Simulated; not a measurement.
# Single-point calculation of C$_{8}$H$_{10}$GeO$_{2}$Ru

System: C$_{8}$H$_{10}$GeO$_{2}$Ru (Ru(C5H4Me)(CO)2(GeH3)), multiplicity 3.
Method: UKS revPBE-D4/def2-SVP.

The geometry comes from this level: r2SCAN-D4/def2-SVP.

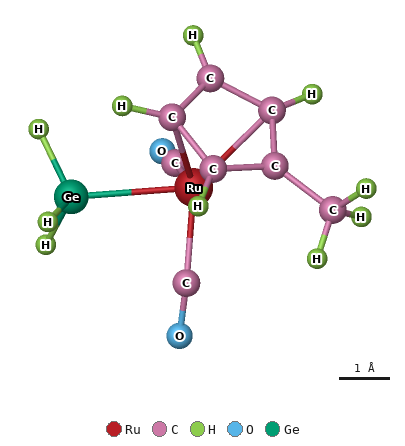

Figure 1. The structure (ball-and-stick view, seen at a tilt). Sticks mark near contacts.

Input file:
```yaml
crystal:
  periodic: [false, false, false]
  atoms:
    - {symbol: Ru, position_ang: [-0.203624, 0.253460, -0.727257]}
    - {symbol: C, position_ang: [0.680476, 0.751392, 1.437148]}
    - {symbol: C, position_ang: [1.855220, 1.652062, 1.636911]}
    - {symbol: C, position_ang: [-0.711755, 1.157461, 1.389777]}
    - {symbol: C, position_ang: [-1.522283, -0.000297, 1.287540]}
    - {symbol: C, position_ang: [-0.646306, -1.116825, 1.133707]}
    - {symbol: C, position_ang: [0.704380, -0.656978, 1.299776]}
    - {symbol: H, position_ang: [2.768511, 1.215232, 1.205715]}
    - {symbol: H, position_ang: [2.037887, 1.820096, 2.713304]}
    - {symbol: H, position_ang: [1.691404, 2.637675, 1.174482]}
    - {symbol: H, position_ang: [-1.070916, 2.183494, 1.490400]}
    - {symbol: H, position_ang: [-2.609783, -0.024710, 1.219201]}
    - {symbol: H, position_ang: [-0.953934, -2.159266, 1.039358]}
    - {symbol: H, position_ang: [1.598839, -1.279262, 1.257286]}
    - {symbol: C, position_ang: [1.438578, 0.104726, -1.767211]}
    - {symbol: O, position_ang: [2.087802, 0.244122, -2.726169]}
    - {symbol: C, position_ang: [-1.558472, 0.847393, -1.855396]}
    - {symbol: O, position_ang: [-2.355867, 1.209512, -2.617531]}
    - {symbol: Ge, position_ang: [-0.724068, -1.851628, -1.956927]}
    - {symbol: H, position_ang: [-2.168878, -2.318986, -1.670863]}
    - {symbol: H, position_ang: [0.229068, -2.971432, -1.483342]}
    - {symbol: H, position_ang: [-0.566291, -1.697252, -3.479906]}
basis:
  gaussian: {orbitals: def2-SVP, initial_orbitals: start.molden}
magnetization: {spin_polarized: true, initial_magnetization: 2}
hamiltonian: {xc: {name: revPBE}, dispersion: d4}
scf: {omitted_lower_state_checks: [starts]}
output: {orbitals: {seedname: orbitals}}
```

Run as:
```bash
dft run in.yaml --threads 4 --pin off --events-out ev --progress --plain --max-ram 6963MiB
```

Log:
```
Functional definition: revPBE
  name "revPBE"
  cite "Zhang & Yang, Phys. Rev. Lett. 80, 890 (1998) doi:10.1103/PhysRevLett.80.890"
  cite "Perdew, Burke & Ernzerhof, Phys. Rev. Lett. 77, 3865 (1996) doi:10.1103/PhysRevLett.77.3865"
  parameter kappa = 1.245
  parameter beta = 0.06672455060314922
  exchange = pbe_x(kappa = kappa, mu = beta*pi^2/3)
  correlation = pbe_c(beta = beta)
these checks for a lower state are left out or cut short: starts
2780 factors; their error is unknown
mean field evaluation 1: about -71631.8599 eV, gradient 6.2e0 eV
mean field evaluation 2: about -71632.1025 eV, gradient 2.8e-1 eV
mean field evaluation 4: about -71631.9764 eV, gradient 8.7e-3 eV
mean field -71631.97640854 eV, -2632.4265791165 hartree, gradient 2.5e-5 eV, S^2 2.004984; 0 other end points of the search recorded, 0 dependent functions left out
reference -71631.97648721 eV, -2632.4265820073 hartree; 62, 60 occupied and 191, 193 virtual orbitals, 2780 factors
Total energy: -71634.10637109 eV, -2632.5048537964 hartree
Checks for a lower state left out: starts
```

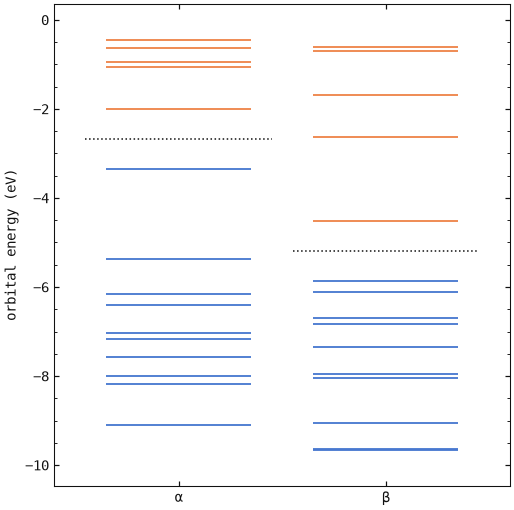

Figure 2. Orbital energies near the frontier for α and β spins; the dotted line parts filled from empty levels, and levels within 0.02 eV of each other stand side by side. α: highest filled −3.34 eV, lowest empty −2.00 eV, 1.34 eV apart; β: highest filled −5.87 eV, lowest empty −4.52 eV, 1.35 eV apart.

Key numbers:

| quantity | value |
| --- | --- |
| outcome | converged |
| total energy | −71634.1064 eV |
| mean-field energy | −71631.9765 eV |
| dispersion energy | −2.1299 eV |
| ⟨S²⟩ | 2.005 |
| SCF solution under orbital rotations | stable |
| HOMO (either spin) | −3.34 eV |
| LUMO (either spin) | −4.52 eV |
| hardware | 4 threads of Arm Neoverse V2, 23 GiB of memory available, shared host |
| wall time | 9.5 s (CPU time 35 s) |
| peak memory | 0.77 GiB |
